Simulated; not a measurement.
**TiAu: single-point calculation**

TiAu (Pmma, 4 atoms in the cell), computed with DFT, PBE, PAW with the program's default frozen-core files, scalar-relativistic, no spin polarisation.

The structure derives from a Materials Project entry. Its volume is 0.95 times that of the source entry. It belongs to a series of runs on one base structure; here: volume scaled by 0.95, no spin polarisation, PAW files. Figures and captions count atoms from 1; the log counts them from 0 in places.

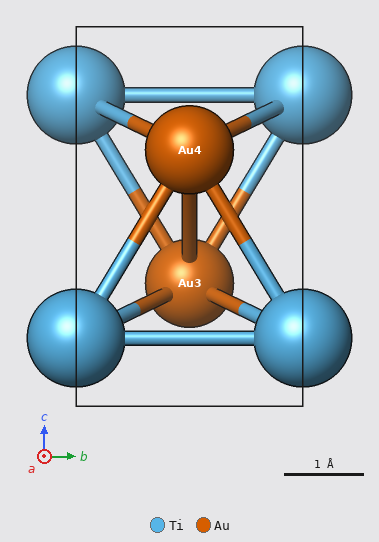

Fig. 1: The structure as given in the input (ball-and-stick view of the cell of the calculation, along the a axis; atoms are numbered from 1 in the order of the input). Near neighbours in the crystal (not all of them lie inside the picture): Ti has 8 Au at 2.78 to 2.85 Å and 4 Ti at 2.86 to 2.91 Å; Au has 4 Au at 2.84 to 2.91 Å and 8 Ti at 2.78 to 2.85 Å.

### Results in brief

```json
{"quantity": "outcome", "value": "converged"}
{"quantity": "space group (tolerance 0.01 Å)", "value": "Pmma (51)"}
{"quantity": "electrons treated", "value": "62"}
{"quantity": "free energy", "value": "−31299.3963 eV"}
{"quantity": "Fermi energy", "value": "18.820 eV"}
{"quantity": "pressure", "value": "9.29 GPa"}
{"quantity": "largest force (length of the vector)", "value": "0.211 eV/Å"}
{"quantity": "hardware", "value": "2 threads of Arm Neoverse V2, 24 GiB of memory available, shared host"}
{"quantity": "wall time", "value": "4.5 s (CPU time 8.9 s)"}
{"quantity": "peak memory", "value": "0.45 GiB"}
```

### Remarks

Spin–orbit coupling is left out, which matters for Au. The cell is under a pressure of 9.3 GPa at this level, so it is not at its equilibrium volume.

### Input
```yaml
crystal:
  lattice:
    - [4.5368347072, 0.0, 0.0]
    - [0.0, 2.9050966812, 0.0]
    - [0.0, 0.0, 4.8636406445]
  atoms:
    - { symbol: Ti, position: [0.25, 0.0, 0.82019051] }
    - { symbol: Ti, position: [0.75, 0.0, 0.17980949] }
    - { symbol: Au, position: [0.25, 0.5, 0.32411048] }
    - { symbol: Au, position: [0.75, 0.5, 0.67588952] }
kpoints:
  mp_grid: { grid: [6, 10, 6] }
scf:
  occupations: { method: fermi_dirac, width: 0.03 }
hamiltonian:
  xc: pbe
  pseudopotentials: { kind: paw }
output:
  forces: true
  stress: true
  eigenvalues: true
```

Launched with:
```bash
dft run input.yaml --threads 2 --pin off --max-ram 6144MiB --backend cpu --events-out ev --progress --plain --runs-dir out
```

### What the program printed
```
Engine: dft, aarch64-unknown-linux-gnu
Pseudopotentials: kind: paw
Pseudopotential: Ti, paw, valence charge 12, recommended cutoff 420 eV (normal), Ti.paw
Pseudopotential: Au, paw, valence charge 19, recommended cutoff 420 eV (normal), Au.paw
Functional definition: PBE
  parameter kappa = 0.804
  parameter beta = 0.06672455060314922
  exchange = pbe_x(kappa = kappa, mu = beta*pi^2/3)
  correlation = pbe_c(beta = beta)
Crystal: 4 atoms, lattice volume = 64.103 Å³
Basis set: ecut = 420 eV, 1251 PW (Γ), exchange–correlation on 64×40×72 points (8 copies of the dense FFT grid, shifted against one another)
Bands: 38, of which v1, the nominal top of the filled ones, is band 31 counted from 1 (30 counted from 0)
Symmetry: 8 space group operations
Space group: Pmma (ITA 51), of the structure as read, at distance tolerance 4.0e-5 Å
k-points: 96 of 360
Non-local potential: Ti, projectors of the file, l = 0: 3, l = 1: 2, l = 2: 3, l = 3: 1
Non-local potential: Au, projectors of the file, l = 0: 3, l = 1: 2, l = 2: 2, l = 3: 1
PAW form: soft (Blöchl's): semilocal exchange-correlation on the pseudo side does not see the compensation charge
PAW one-centre angular grid: Ti, 590 points (default); XC on 64 Gauss nodes
PAW one-centre angular grid: Au, 590 points (default); XC on 64 Gauss nodes
Initial density: superposition of atomic densities (neutral atoms: chi_scale 0, normalization atom), corrected by the library's trained network
Initial wavefunctions: pseudopotential atomic-orbital guess
Functional: x = pbe(κ = 0.804, μ = 0.2195149727645171), c = pbe(β = 0.06672455060314922)
SCF iter   1: F=—  HF=-31299.397010 eV  |F-HF|=—  |Δ(HF+E_count)|=         —  Δρ=6.05e-3  dr2=1.61e-2  ethr=1.77e-3  ⟨swp⟩=3.9  Hψ=11086  notcnv=0
preconditioner: auto → Kerker (q_TF=auto, 2.713 Å⁻¹)  [metal: Δε(μ)=0.008 eV  Ē_g=5.866 eV  σ=0.030 eV  W_gap=0.06  n_scr=20 (ndim 8)  ℏωp=25.4 eV  f_vac=0.000  D(μ)=7.76/eV (n_scr^D=108)]
SCF iter   2: F=—  HF=-31299.397016 eV  |F-HF|=—  |Δ(HF+E_count)|=   5.89e-6  Δρ=3.32e-3  dr2=5.67e-3  ethr=2.59e-5  ⟨swp⟩=1.9  Hψ=4936  notcnv=0  defer=40
SCF iter   3: F=—  HF=-31299.396468 eV  |F-HF|=—  |Δ(HF+E_count)|=   5.48e-4  Δρ=6.74e-4  dr2=5.48e-4  ethr=9.15e-6  ⟨swp⟩=2.1  Hψ=4875  notcnv=0  defer=40
SCF iter   4: F=—  HF=-31299.396368 eV  |F-HF|=—  |Δ(HF+E_count)|=   9.97e-5  Δρ=1.63e-4  dr2=3.21e-5  ethr=8.84e-7  ⟨swp⟩=2.0  Hψ=4953  notcnv=0  defer=40
SCF iter   5: F=—  HF=-31299.396335 eV  |F-HF|=—  |Δ(HF+E_count)|=   3.30e-5  Δρ=5.32e-5  dr2=1.59e-6  ethr=5.17e-8  ⟨swp⟩=2.1  Hψ=4869  notcnv=0  defer=40
SCF iter   6: F=—  HF=-31299.396335 eV  |F-HF|=—  |Δ(HF+E_count)|=   1.85e-7  Δρ=1.55e-5  dr2=1.06e-7  ethr=2.57e-9  ⟨swp⟩=2.0  Hψ=5547  notcnv=0  defer=40
SCF iter   7: F=-31299.396335 eV  HF=-31299.396335 eV  |F-HF|=1.65e-9  |Δ(HF+E_count)|=  4.84e-10  Δρ=4.09e-6  dr2=8.59e-9  ethr=1.61e-10  ⟨swp⟩=6.6  Hψ=11528  notcnv=0
SCF 1 converged in 7 iterations: F = -31299.396335 eV  dr2 = 8.59e-9
  greatest PAW one-centre occupation: 1.000 electrons in one spin orbital (limit 2), on the Au atom at site 3 (counted from 0), in its partial waves of l = 0
SCF converged after 7 iterations
Free energy (F): -31299.396335 eV
Harris-Foulkes:  -31299.396335 eV  (|F-HF|=1.65e-9)
Internal energy: -31299.374533 eV  (E = F + TS)
E sigma→0 (E₀):  -31299.385434 eV
Entropy (-TS):   -0.021802 eV (-5.450 meV/atom)
Fermi energy:    18.820322 eV
--- Per-component energies (eV) ---
  E_band       = -710.637933
  E_kinetic    = 1757.014641
  E_local      = -5094.603429  (includes V_loc(G=0)·N_el)
  E_nonlocal   = 157.135344
  E_hartree    = 2164.890354
  E_xc         = -655.699118
  E_vxc        = -800.868306  (∫ρ·V_xc dr)
  E_paw        = -21504.504800  (= ΣΔE_a)
  E_vpaw       = -1059.096871  (= ΣTr[D̂ρ^β])
  E_aug_tail   = 0.003135  (compensation charges beyond the density's cutoff)
  E_ewald      = -8123.610659
  E_smearing   = -0.021802  (= −TS)
  E_closure    = 0.000000  (closes the sum)
  Σ components = -31299.396335   (vs F -31299.396335, Δ=0.00e0)
--- Forces (eV/Å), atoms counted from 1 ---
  atom   1  Ti     0.00000000    -0.00000000    -0.19971192
  atom   2  Ti     0.00000000     0.00000000     0.19971192
  atom   3  Au     0.00000000     0.00000000    -0.21104376
  atom   4  Au     0.00000000     0.00000000     0.21104376
  max |Σ_I F_I| component: 2.78e-17 eV/Å
--- Stress (GPa, compression-positive) ---
       10.662915       0.000000       0.000000
        0.000000       6.812278       0.000000
        0.000000       0.000000      10.406707
  P = ⅓ Tr σ = 9.2940 GPa (92.940 kbar)
--- Band table (eV; the first three rows and the last of 96) ---
  k-point 0: bands = ["-87.6352", "-87.6301", "-39.1015", "-39.0669", "-39.0240", "-39.0172", "-38.9589", "-38.9476", "-38.2412", "-38.1898", "-14.6220", "-14.6055", "-14.4692", "-14.3749", "-14.2744", "-14.2366", "9.7103", "11.9464", "12.0437", "12.2536", "12.3396", "14.0208", "14.1603", "14.2171", "14.6895", "14.8226", "14.9059", "15.9017", "17.5180", "18.4463", "18.5635", "18.8569", "18.8712", "20.6524", "20.9024", "20.9867", "21.2874", "21.4442"]
  k-point 1: bands = ["-87.6352", "-87.6301", "-39.1013", "-39.0671", "-39.0270", "-39.0174", "-38.9589", "-38.9476", "-38.2378", "-38.1895", "-14.6210", "-14.6044", "-14.4746", "-14.3761", "-14.2745", "-14.2368", "9.9073", "11.9670", "12.1229", "12.3019", "12.4300", "14.0454", "14.0849", "14.2818", "14.6539", "14.7197", "14.8776", "15.4599", "17.5105", "18.3457", "18.4960", "18.7826", "18.8059", "20.8442", "20.8795", "21.0737", "21.0928", "21.1548"]
  k-point 2: bands = ["-87.6352", "-87.6301", "-39.1010", "-39.0673", "-39.0333", "-39.0178", "-38.9588", "-38.9477", "-38.2307", "-38.1892", "-14.6187", "-14.6018", "-14.4858", "-14.3786", "-14.2749", "-14.2372", "10.4176", "11.9280", "12.2559", "12.4980", "12.6570", "13.7596", "14.1003", "14.2758", "14.4263", "14.7536", "14.7731", "14.8151", "17.4657", "18.2258", "18.3808", "18.6294", "18.7057", "20.2029", "20.5517", "20.7415", "20.8386", "21.5067"]
  k-point 95: bands = ["-87.6291", "-87.6291", "-39.0798", "-39.0798", "-39.0589", "-39.0589", "-39.0055", "-39.0055", "-38.1752", "-38.1752", "-14.6104", "-14.6104", "-14.5914", "-14.5914", "-14.3665", "-14.3665", "11.9481", "11.9481", "12.3629", "12.3629", "13.3137", "13.3137", "13.4479", "13.4479", "15.3623", "15.3623", "17.4572", "17.4572", "18.7629", "18.7629", "18.8203", "18.8203", "19.5841", "19.5841", "20.9926", "20.9926", "21.2180", "21.2180"]
```

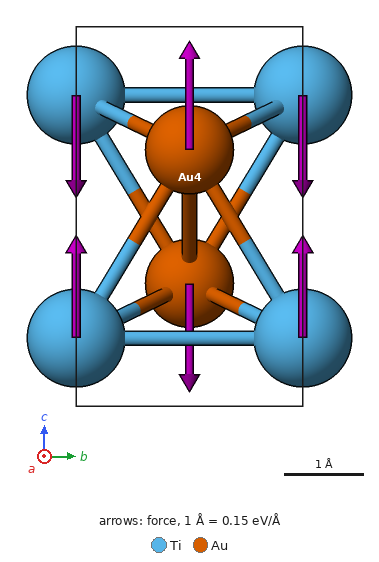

Fig. 2: Forces on the atoms as pink arrows (ball-and-stick view of the cell of the calculation, along the a axis; atoms are numbered from 1 in the order of the input). The largest act on Au3, Au4 (0.21 eV/Å); Ti1, Ti2 (0.20 eV/Å). The geometry is not a stationary point of this energy.
